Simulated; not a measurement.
# Pt: two normal modes frozen in

Aim: map the energy of Pt (Fm-3m, No. 225; 2 atoms in the cell) over two coordinates, and find its wells, ridges and stiffness.

The COD entry's cell or inner coordinates are ideal or old and differ from later refinements, so a difference from it is no clean test against experiment.

Method: DFT PBE, scalar-relativistic, plane waves, PAW.

4 further runs of the same task are left out: 4 set aside as unsound or not needed. Runs told in other sessions of the task aren't counted.

**1. Starting point**

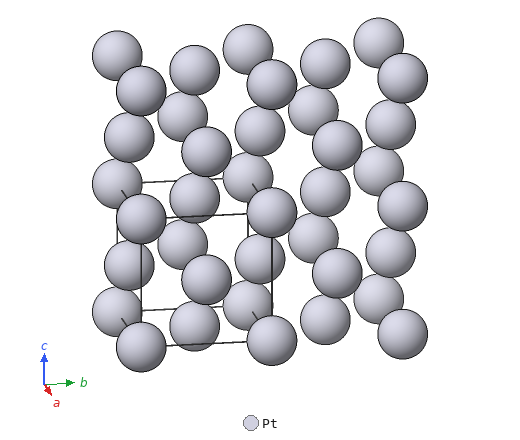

The starting structure, seen slightly off an axis (platinum light grey). 1×2×2 cells are drawn. Atoms on the faces are drawn again on the opposite ones. The cell drawn here is the conventional one.

Structure file:

```cif
data_structure
_symmetry_space_group_name_H-M 'Fm-3m'
_symmetry_Int_Tables_number 225
_cell_length_a 3.9699
_cell_length_b 3.9699
_cell_length_c 3.9699
_cell_angle_alpha 90.000
_cell_angle_beta 90.000
_cell_angle_gamma 90.000
_cell_volume 62.57
loop_
_atom_site_label
_atom_site_type_symbol
_atom_site_symmetry_multiplicity
_atom_site_Wyckoff_symbol
_atom_site_fract_x
_atom_site_fract_y
_atom_site_fract_z
_atom_site_occupancy
Pt1 Pt 4 a 0.00000 0.00000 0.00000 1
```

This cell was relaxed beforehand with the same method: volume 15.64 Å³/atom, gap on the mesh none (metal).

**2. Reference cell: the relaxed cell repeated 2 times**

input.yaml

```yaml
crystal:
  lattice:
    - [0.0, -1.9849647118, -1.9849647118]
    - [0.0, 1.9849647118, -1.9849647118]
    - [3.9699294236, 0.0, 0.0]
  atoms:
    - { symbol: Pt, position: [0.5, 0.5, 0.5] }
    - { symbol: Pt, position: [0.0, 0.0, 0.0] }
basis:
  ecutwfc: 420
kpoints:
  mp_grid: { grid: [16, 16, 12] }
hamiltonian:
  xc: pbe
  pseudopotentials: { kind: paw, paw: { folder: soft_1 } }
scf:
  occupations: { method: gaussian, width: 0.15 }
output:
  forces: true
  stress: true
  eigenvalues: true
```

Command:

```
> dft run input.yaml --threads 2 --pin off --max-ram 4096MiB --backend cpu --events-out ev --progress --plain --runs-dir out
```

What it wrote, shortened:

```text
Warning: RAYON_NUM_THREADS=2 ignored (pool sized by the plan → 2); use --threads N
[...]
Pseudopotentials: kind: paw
Pseudopotential: Pt, paw, valence charge 18, recommended cutoff 420 eV (normal), <dir>
Functional definition: PBE
[...]
Crystal: 2 atoms, lattice volume = 31.284 Å³
Basis set: ecut = 420 eV, 633 PW (Γ), exchange–correlation on 40×40×54 points (8 copies of the dense FFT grid, shifted against one another)
Bands: 22, of which v1, the nominal top of the filled ones, is band 18 counted from 1 (17 counted from 0)
Symmetry: 32 space group operations
Space group: Fm-3m (ITA 225), of the structure as read, at distance tolerance 3.2e-5 Å
k-points: 315 of 3072
[...]
SCF iter   1: F=—  HF=-25050.118474 eV  |F-HF|=—  |Δ(HF+E_count)|=         —  Δρ=8.50e-2  dr2=2.20e0  ethr=3.10e-3  ⟨swp⟩=4.1  Hψ=25301  notcnv=0
[...]
SCF iter   7: F=-25049.436602 eV  HF=-25049.436602 eV  |F-HF|=4.63e-9  |Δ(HF+E_count)|=   1.41e-7  Δρ=9.52e-6  dr2=2.06e-8  ethr=2.78e-10  ⟨swp⟩=5.0  Hψ=26999  notcnv=0
[...]
SCF converged after 7 iterations
Free energy (F): -25049.436602 eV
[...]
E sigma→0 (E₀):  -25049.413404 eV
Entropy (-TS):   -0.046397 eV (-23.199 meV/atom)
Fermi energy:    22.281011 eV
[...]
--- Forces (eV/Å), atoms counted from 1 ---
  atom   1  Pt    -0.00000000     0.00000000    -0.00000000
  atom   2  Pt     0.00000000    -0.00000000    -0.00000000
[...]
--- Stress (GPa, compression-positive) ---
       -0.053071      -0.000000       0.000000
       -0.000000       0.155487       0.000000
        0.000000      -0.000000       0.155487
  P = ⅓ Tr σ = 0.0860 GPa (0.860 kbar)
--- Band table (eV; the first three rows and the last of 315) ---
  k-point 0: bands = ["-76.1609", "-76.1241", "-30.4959", "-30.2591", "-30.2591", "-30.1043", "-30.1026", "-30.1026", "12.4519", "15.5843", "16.0233", "18.7030", "18.7030", "18.7055", "20.7389", "20.7398", "22.2851", "22.7431", "22.7431", "24.1247", "30.7715", "33.5669"]
[...]
```

Wall time 8.2 s (2 threads of Arm Neoverse N1, shared host); peak memory 0.41 GiB.

**3. Normal modes**

input.yaml: that of step 2 with these lines changed.

```diff
@@ -18,4 +18,8 @@
 output:
-  forces: true
-  stress: true
   eigenvalues: true
+phonons:
+  method: fd
+  supercell: [1, 1, 1]
+  amplitude: 0.02
+  eigenvectors: true
+  dielectric: false
```

Command:

```
> dft run input.yaml --threads 2 --pin off --max-ram 4096MiB --backend cpu --events-out ev --progress --plain --runs-dir out
```

What it wrote, shortened:

```text
Warning: RAYON_NUM_THREADS=2 ignored (pool sized by the plan → 2); use --threads N
[...]
[... 3 set-up lines as earlier in the session ...]
[...]
Crystal: 2 atoms, lattice volume = 31.284 Å³
Basis set: ecut = 420 eV, 633 PW (Γ), exchange–correlation on 40×40×54 points (8 copies of the dense FFT grid, shifted against one another)
Bands: 22, of which v1, the nominal top of the filled ones, is band 18 counted from 1 (17 counted from 0)
[... 1 set-up line as earlier in the session ...]
k-points: 315 of 3072
[...]
SCF iter   1: F=—  HF=-25050.118474 eV  |F-HF|=—  |Δ(HF+E_count)|=         —  Δρ=8.50e-2  dr2=2.20e0  ethr=3.10e-3  ⟨swp⟩=4.1  Hψ=25301  notcnv=0
[...]
Symmetry: 2 space group operations
[...]
E sigma→0 (E₀):  -25049.413404 eV
Entropy (-TS):   -0.046397 eV (-23.199 meV/atom)
Fermi energy:    22.281067 eV
[...]
--- Forces (eV/Å), atoms counted from 1 ---
  atom   1  Pt     0.00000000    -0.00000000     0.00000000
  atom   2  Pt     0.00000000     0.00000000     0.00000000
[...]
--- Band table (eV; the first three rows and the last of 315) ---
[... band rows left out ...]
[...]
--- Phonons: 1 displaced member + reference (amplitude 0.02 Å, Σ member SCF iterations 6) ---
  symmetry images taken by strict's conditions (phonons.symmetry_images: auto; settled by no image being taken that strict refuses)
  ASR residual: 3.242e-5 → 0.000e0 eV/Å²; symmetrization residual: 3.553e-15 eV/Å²
  largest component of a force at the reference: 3.2e-30 eV/Å
  ASR residual per site (eV/Å²): 3.24e-5 3.24e-5
  Γ frequencies (cm⁻¹): 0.00 0.00 0.00 121.27 121.27 180.75
  density of states and harmonic sums: on the 22×22×16 q-mesh, interpolated from the force constants of a 1×1×1 supercell (no non-analytic term)
  largest difference from the sums on the solved wave vectors: F 6.19e-1 eV, S 8.78e-4 and C_V 2.58e-4 eV/K
[...]
```

Run time: 46 s. Hardware: 2 threads of Arm Neoverse N1, shared host; peak memory 0.81 GiB.

Wavenumbers in cm⁻¹, from the file of eigenvectors (i: imaginary; no LO–TO term): 1: 0, 2: 0, 3: 0, 4: 121, 5: 121, 6: 181. The cell doubles the primitive one, so its zone centre also holds the primitive cell's point q = (0, 1/2, 1/2). Three modes near zero are the rigid translations.

**4. Setting up the map**

The energy is mapped over two normal modes frozen in (zone-centre modes of the cell shown, which folds in the wave vector (0, 1/2, 1/2) of the primitive cell).

First coordinate, amplitude of mode 4 (121 cm⁻¹), largest displacement: 11 values from −0.119 Å. Second coordinate, amplitude of mode 5 (121 cm⁻¹), largest displacement: 11 values from −0.119 Å.

Nothing else is relaxed (the cell and all other modes fixed). Energies count from the relaxed high-symmetry cell. Points are written as (first, second).

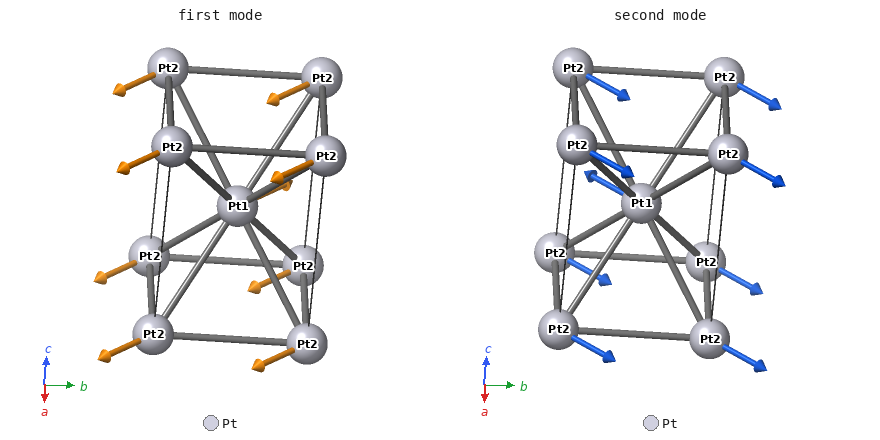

The reference structure; its two panels give the patterns of the first and the second mode as arrows.

Displacement patterns for an amplitude of 1 (Å):

```tsv
atom	x1	y1	z1	x2	y2	z2
Pt1	0.000	1.000	0.000	0.000	0.000	1.000
Pt2	0.000	-1.000	0.000	0.000	0.000	-1.000
```

Below, 8 of the grid's runs; all are launched alike.

**5. Grid point (−0.119 Å, −0.119 Å)**

input.yaml

```yaml
crystal:
  lattice:
    - [0.0, -1.9849647118, -1.9849647118]
    - [0.0, 1.9849647118, -1.9849647118]
    - [3.9699294236, 0.0, 0.0]
  atoms:
    - { symbol: Pt, position: [0.5599506879, 0.5, 0.5] }
    - { symbol: Pt, position: [-0.0599506879, 0.0, 0.0] }
basis:
  ecutwfc: 420
kpoints:
  mp_grid: { grid: [16, 16, 12] }
hamiltonian:
  xc: pbe
  pseudopotentials: { kind: paw, paw: { folder: soft_1 } }
scf:
  occupations: { method: gaussian, width: 0.15 }
output:
  forces: true
  stress: true
  eigenvalues: true
```

Command:

```
> dft run input.yaml --threads 2 --pin off --max-ram 4096MiB --backend cpu --events-out ev --progress --plain --runs-dir out
```

What it wrote, shortened:

```text
Warning: RAYON_NUM_THREADS=2 ignored (pool sized by the plan → 2); use --threads N
[...]
[... 3 set-up lines as earlier in the session ...]
[...]
Crystal: 2 atoms, lattice volume = 31.284 Å³
Basis set: ecut = 420 eV, 633 PW (Γ), exchange–correlation on 40×40×54 points (8 copies of the dense FFT grid, shifted against one another)
Bands: 22, of which v1, the nominal top of the filled ones, is band 18 counted from 1 (17 counted from 0)
Symmetry: 8 space group operations
Space group: Pmmn (ITA 59), of the structure as read, at distance tolerance 3.2e-5 Å
k-points: 567 of 3072
[...]
SCF iter   1: F=—  HF=-25049.860198 eV  |F-HF|=—  |Δ(HF+E_count)|=         —  Δρ=8.49e-2  dr2=2.14e0  ethr=3.10e-3  ⟨swp⟩=4.2  Hψ=45807  notcnv=0
[...]
SCF iter   7: F=-25049.197038 eV  HF=-25049.197038 eV  |F-HF|=9.90e-10  |Δ(HF+E_count)|=   1.50e-7  Δρ=1.35e-5  dr2=3.13e-8  ethr=2.78e-10  ⟨swp⟩=5.0  Hψ=49129  notcnv=0
[...]
SCF converged after 7 iterations
Free energy (F): -25049.197038 eV
[...]
E sigma→0 (E₀):  -25049.177779 eV
Entropy (-TS):   -0.038518 eV (-19.259 meV/atom)
Fermi energy:    22.321245 eV
[...]
--- Forces (eV/Å), atoms counted from 1 ---
  atom   1  Pt     0.00000000     0.84830232     0.84830232
  atom   2  Pt     0.00000000    -0.84830232    -0.84830232
[...]
--- Stress (GPa, compression-positive) ---
       10.844686       0.000000       0.000000
        0.000000       3.871713      -2.463508
        0.000000      -2.463508       3.871713
  P = ⅓ Tr σ = 6.1960 GPa (61.960 kbar)
--- Band table (eV; the first three rows and the last of 567) ---
  k-point 0: bands = ["-76.1724", "-76.1241", "-30.6035", "-30.3150", "-30.1901", "-30.1173", "-30.1146", "-30.0659", "12.4542", "15.4874", "16.2157", "18.3413", "18.4315", "19.0838", "20.5617", "20.9102", "22.0846", "22.0854", "22.9433", "24.1721", "30.7579", "33.6137"]
[...]
```

Wall time 16 s (2 threads of Arm Neoverse N1, shared host); peak memory 0.53 GiB.

That is 240 meV from the zero.

**6. Grid point (−0.071 Å, −0.071 Å)**

input.yaml: that of step 5 with these lines changed.

```diff
@@ -6,4 +6,4 @@
   atoms:
-    - { symbol: Pt, position: [0.5599506879, 0.5, 0.5] }
-    - { symbol: Pt, position: [-0.0599506879, 0.0, 0.0] }
+    - { symbol: Pt, position: [0.5359704128, 0.5, 0.5] }
+    - { symbol: Pt, position: [-0.0359704128, 0.0, 0.0] }
 basis:
```

Command:

```
> dft run input.yaml --threads 2 --pin off --max-ram 4096MiB --backend cpu --events-out ev --progress --plain --runs-dir out
```

What it wrote, shortened:

```text
[...]
SCF converged after 7 iterations
Free energy (F): -25049.338838 eV
[...]
E sigma→0 (E₀):  -25049.316772 eV
Entropy (-TS):   -0.044133 eV (-22.066 meV/atom)
Fermi energy:    22.294118 eV
[...]
--- Forces (eV/Å), atoms counted from 1 ---
  atom   1  Pt     0.00000000     0.62649256     0.62649256
  atom   2  Pt     0.00000000    -0.62649256    -0.62649256
[...]
--- Stress (GPa, compression-positive) ---
        4.182872       0.000000       0.000000
        0.000000       1.588816      -0.855815
        0.000000      -0.855815       1.588816
  P = ⅓ Tr σ = 2.4535 GPa (24.535 kbar)
--- Band table (eV; the first three rows and the last of 567) ---
  k-point 0: bands = ["-76.1630", "-76.1220", "-30.5360", "-30.2799", "-30.2275", "-30.1088", "-30.1084", "-30.0824", "12.4534", "15.5621", "16.0802", "18.5671", "18.6150", "18.8425", "20.6582", "20.8045", "22.2147", "22.4959", "22.8135", "24.1417", "30.7642", "33.5842"]
[...]
```

Run time: 16 s. Hardware: 2 threads of Arm Neoverse N1, shared host; peak memory 0.53 GiB.

On the map this point reads 98 meV.

**7. The run at (−0.119 Å, −0.071 Å)**

input.yaml: that of step 6 with these lines changed.

```diff
@@ -6,4 +6,4 @@
   atoms:
-    - { symbol: Pt, position: [0.5359704128, 0.5, 0.5] }
-    - { symbol: Pt, position: [-0.0359704128, 0.0, 0.0] }
+    - { symbol: Pt, position: [0.5479605503, 0.4880098624, 0.5] }
+    - { symbol: Pt, position: [-0.0479605503, 0.0119901376, 0.0] }
 basis:
```

Command:

```
> dft run input.yaml --threads 2 --pin off --max-ram 4096MiB --backend cpu --events-out ev --progress --plain --runs-dir out
```

What it wrote, shortened:

```text
Warning: RAYON_NUM_THREADS=2 ignored (pool sized by the plan → 2); use --threads N
[...]
[... 3 set-up lines as earlier in the session ...]
[...]
Crystal: 2 atoms, lattice volume = 31.284 Å³
Basis set: ecut = 420 eV, 633 PW (Γ), exchange–correlation on 40×40×54 points (8 copies of the dense FFT grid, shifted against one another)
Bands: 22, of which v1, the nominal top of the filled ones, is band 18 counted from 1 (17 counted from 0)
Symmetry: 4 space group operations
Space group: P21/m (ITA 11), of the structure as read, at distance tolerance 3.2e-5 Å
k-points: 910 of 3072
[...]
SCF iter   1: F=—  HF=-25049.923822 eV  |F-HF|=—  |Δ(HF+E_count)|=         —  Δρ=8.47e-2  dr2=2.15e0  ethr=3.10e-3  ⟨swp⟩=4.1  Hψ=73512  notcnv=0
[...]
SCF iter   7: F=-25049.257707 eV  HF=-25049.257707 eV  |F-HF|=3.59e-9  |Δ(HF+E_count)|=   1.47e-7  Δρ=1.31e-5  dr2=3.02e-8  ethr=2.78e-10  ⟨swp⟩=5.0  Hψ=78708  notcnv=0
[...]
SCF converged after 7 iterations
Free energy (F): -25049.257707 eV
[...]
E sigma→0 (E₀):  -25049.236846 eV
Entropy (-TS):   -0.041723 eV (-20.862 meV/atom)
Fermi energy:    22.305276 eV
[...]
--- Forces (eV/Å), atoms counted from 1 ---
  atom   1  Pt     0.00000000     1.08206505     0.44166461
  atom   2  Pt     0.00000000    -1.08206505    -0.44166461
[...]
--- Stress (GPa, compression-positive) ---
        7.817627       0.000000       0.000000
        0.000000       4.172408      -1.431693
        0.000000      -1.431693       1.405512
  P = ⅓ Tr σ = 4.4652 GPa (44.652 kbar)
--- Band table (eV; the first three rows and the last of 910) ---
  k-point 0: bands = ["-76.1663", "-76.1215", "-30.5706", "-30.2953", "-30.2073", "-30.1113", "-30.1111", "-30.0721", "12.4544", "15.5361", "16.1366", "18.4664", "18.5311", "18.9524", "20.5691", "20.8836", "22.1530", "22.2987", "22.8599", "24.1570", "30.7604", "33.6430"]
[...]
```

Wall time 25 s (2 threads of Arm Neoverse N1, shared host); peak memory 0.68 GiB.

On the map this point reads 179 meV.

**8. Point (−0.119 Å, −0.095 Å)**

input.yaml: that of step 7 with these lines changed.

```diff
@@ -6,4 +6,4 @@
   atoms:
-    - { symbol: Pt, position: [0.5479605503, 0.4880098624, 0.5] }
-    - { symbol: Pt, position: [-0.0479605503, 0.0119901376, 0.0] }
+    - { symbol: Pt, position: [0.5539556191, 0.4940049312, 0.5] }
+    - { symbol: Pt, position: [-0.0539556191, 0.0059950688, 0.0] }
 basis:
```

Command:

```
> dft run input.yaml --threads 2 --pin off --max-ram 4096MiB --backend cpu --events-out ev --progress --plain --runs-dir out
```

What it wrote, shortened:

```text
[...]
SCF converged after 7 iterations
Free energy (F): -25049.232219 eV
[...]
E sigma→0 (E₀):  -25049.212344 eV
Entropy (-TS):   -0.039750 eV (-19.875 meV/atom)
Fermi energy:    22.312206 eV
[...]
--- Forces (eV/Å), atoms counted from 1 ---
  atom   1  Pt     0.00000000     0.97152164     0.63340426
  atom   2  Pt     0.00000000    -0.97152164    -0.63340426
[...]
--- Stress (GPa, compression-positive) ---
        9.068475       0.000000       0.000000
        0.000000       4.053555      -1.949575
        0.000000      -1.949575       2.492514
  P = ⅓ Tr σ = 5.2048 GPa (52.048 kbar)
--- Band table (eV; the first three rows and the last of 910) ---
  k-point 0: bands = ["-76.1692", "-76.1229", "-30.5849", "-30.3055", "-30.1988", "-30.1153", "-30.1127", "-30.0686", "12.4543", "15.5129", "16.1728", "18.4066", "18.4867", "19.0141", "20.5734", "20.8883", "22.1224", "22.2003", "22.9013", "24.1638", "30.7590", "33.6166"]
[...]
```

Wall time 24 s (2 threads of Arm Neoverse N1, shared host); peak memory 0.69 GiB.

On the map this point reads 204 meV.

**9. Point (−0.119 Å, −0.048 Å)**

input.yaml: that of step 8 with these lines changed.

```diff
@@ -6,4 +6,4 @@
   atoms:
-    - { symbol: Pt, position: [0.5539556191, 0.4940049312, 0.5] }
-    - { symbol: Pt, position: [-0.0539556191, 0.0059950688, 0.0] }
+    - { symbol: Pt, position: [0.5419654816, 0.4820147936, 0.5] }
+    - { symbol: Pt, position: [-0.0419654816, 0.0179852064, 0.0] }
 basis:
```

Command:

```
> dft run input.yaml --threads 2 --pin off --max-ram 4096MiB --backend cpu --events-out ev --progress --plain --runs-dir out
```

What it wrote, shortened:

```text
[...]
SCF converged after 7 iterations
Free energy (F): -25049.274661 eV
[...]
E sigma→0 (E₀):  -25049.252721 eV
Entropy (-TS):   -0.043880 eV (-21.940 meV/atom)
Fermi energy:    22.300027 eV
[...]
--- Forces (eV/Å), atoms counted from 1 ---
  atom   1  Pt     0.00000000     1.17162259     0.27463716
  atom   2  Pt     0.00000000    -1.17162259    -0.27463716
[...]
--- Stress (GPa, compression-positive) ---
        7.025959       0.000000       0.000000
        0.000000       4.235472      -0.925729
        0.000000      -0.925728       0.612164
  P = ⅓ Tr σ = 3.9579 GPa (39.579 kbar)
--- Band table (eV; the first three rows and the last of 910) ---
  k-point 0: bands = ["-76.1641", "-76.1203", "-30.5605", "-30.2850", "-30.2158", "-30.1098", "-30.1056", "-30.0770", "12.4545", "15.5553", "16.1083", "18.5181", "18.5635", "18.9003", "20.5585", "20.8873", "22.1758", "22.3770", "22.8222", "24.1521", "30.7618", "33.6928"]
[...]
```

Wall time 24 s (2 threads of Arm Neoverse N1, shared host); peak memory 0.69 GiB.

Energy on the map's scale: 162 meV.

**10. Point (−0.048 Å, −0.048 Å)**

input.yaml: that of step 9 with these lines changed.

```diff
@@ -6,4 +6,4 @@
   atoms:
-    - { symbol: Pt, position: [0.5419654816, 0.4820147936, 0.5] }
-    - { symbol: Pt, position: [-0.0419654816, 0.0179852064, 0.0] }
+    - { symbol: Pt, position: [0.5239802752, 0.5, 0.5] }
+    - { symbol: Pt, position: [-0.0239802752, 0.0, 0.0] }
 basis:
```

Command:

```
> dft run input.yaml --threads 2 --pin off --max-ram 4096MiB --backend cpu --events-out ev --progress --plain --runs-dir out
```

What it wrote, shortened:

```text
Warning: RAYON_NUM_THREADS=2 ignored (pool sized by the plan → 2); use --threads N
[...]
[... 3 set-up lines as earlier in the session ...]
[...]
Crystal: 2 atoms, lattice volume = 31.284 Å³
Basis set: ecut = 420 eV, 633 PW (Γ), exchange–correlation on 40×40×54 points (8 copies of the dense FFT grid, shifted against one another)
Bands: 22, of which v1, the nominal top of the filled ones, is band 18 counted from 1 (17 counted from 0)
[... 2 set-up lines as earlier in the session ...]
k-points: 567 of 3072
[...]
SCF iter   1: F=—  HF=-25050.068067 eV  |F-HF|=—  |Δ(HF+E_count)|=         —  Δρ=8.49e-2  dr2=2.19e0  ethr=3.10e-3  ⟨swp⟩=4.1  Hψ=45667  notcnv=0
[...]
SCF iter   7: F=-25049.390906 eV  HF=-25049.390906 eV  |F-HF|=4.96e-9  |Δ(HF+E_count)|=   1.41e-7  Δρ=9.93e-6  dr2=2.17e-8  ethr=2.78e-10  ⟨swp⟩=5.0  Hψ=48539  notcnv=0
[...]
SCF converged after 7 iterations
Free energy (F): -25049.390906 eV
[...]
E sigma→0 (E₀):  -25049.367808 eV
Entropy (-TS):   -0.046196 eV (-23.098 meV/atom)
Fermi energy:    22.287369 eV
[...]
--- Forces (eV/Å), atoms counted from 1 ---
  atom   1  Pt     0.00000000     0.45936792     0.45936792
  atom   2  Pt     0.00000000    -0.45936792    -0.45936792
[...]
--- Stress (GPa, compression-positive) ---
        1.929551       0.000000       0.000000
        0.000000       0.802447      -0.382602
        0.000000      -0.382602       0.802447
  P = ⅓ Tr σ = 1.1781 GPa (11.781 kbar)
--- Band table (eV; the first three rows and the last of 567) ---
  k-point 0: bands = ["-76.1613", "-76.1226", "-30.5139", "-30.2679", "-30.2439", "-30.1064", "-30.1047", "-30.0925", "12.4527", "15.5774", "16.0459", "18.6420", "18.6668", "18.7653", "20.7004", "20.7693", "22.2544", "22.6316", "22.7744", "24.1322", "30.7679", "33.5746"]
[...]
```

Wall time 15 s (2 threads of Arm Neoverse N1, shared host); peak memory 0.53 GiB.

That is 46 meV from the zero.

**11. The run at (−0.095 Å, −0.095 Å)**

input.yaml: that of step 10 with these lines changed.

```diff
@@ -6,4 +6,4 @@
   atoms:
-    - { symbol: Pt, position: [0.5239802752, 0.5, 0.5] }
-    - { symbol: Pt, position: [-0.0239802752, 0.0, 0.0] }
+    - { symbol: Pt, position: [0.5479605503, 0.5, 0.5] }
+    - { symbol: Pt, position: [-0.0479605503, 0.0, 0.0] }
 basis:
@@ -21 +21,5 @@
   eigenvalues: true
+  write_density: true
+  write_potential: true
+  elf: true
+  volumetric_format: npy
```

Command:

```
> dft run input.yaml --threads 2 --pin off --max-ram 4096MiB --backend cpu --events-out ev --progress --plain --runs-dir out
```

What it wrote, shortened:

```text
[...]
SCF converged after 7 iterations
Free energy (F): -25049.273079 eV
[...]
E sigma→0 (E₀):  -25049.252479 eV
Entropy (-TS):   -0.041199 eV (-20.600 meV/atom)
Fermi energy:    22.304481 eV
[...]
--- Forces (eV/Å), atoms counted from 1 ---
  atom   1  Pt     0.00000000     0.74826246     0.74826246
  atom   2  Pt     0.00000000    -0.74826246    -0.74826246
[...]
--- Stress (GPa, compression-positive) ---
        7.138915       0.000000       0.000000
        0.000000       2.639101      -1.552434
        0.000000      -1.552434       2.639101
  P = ⅓ Tr σ = 4.1390 GPa (41.390 kbar)
--- Band table (eV; the first three rows and the last of 567) ---
  k-point 0: bands = ["-76.1666", "-76.1224", "-30.5658", "-30.2967", "-30.2085", "-30.1135", "-30.1113", "-30.0726", "12.4540", "15.5325", "16.1361", "18.4657", "18.5375", "18.9495", "20.6093", "20.8515", "22.1580", "22.3121", "22.8693", "24.1552", "30.7604", "33.5972"]
[...]
```

Run time: 21 s. Hardware: 2 threads of Arm Neoverse N1, shared host; peak memory 0.54 GiB.

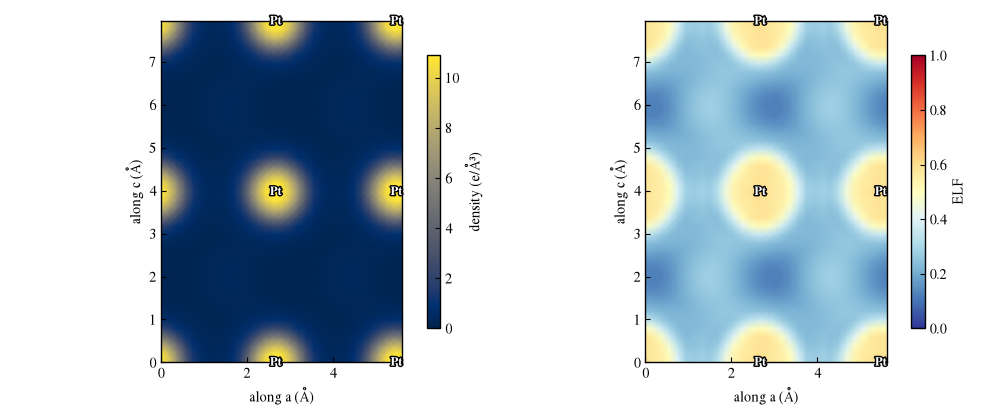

Density (left) and ELF (right) in a lattice plane of the grid's cell (edges 2.81 and 3.97 Å, at 0.000 of the third edge), which holds Pt. Only atoms in the plane are labelled. Both are smooth fields of the valence electrons: close to the nuclei they are not physical.

On the map this point reads 164 meV.

(Part 1 of 2 ends here.)
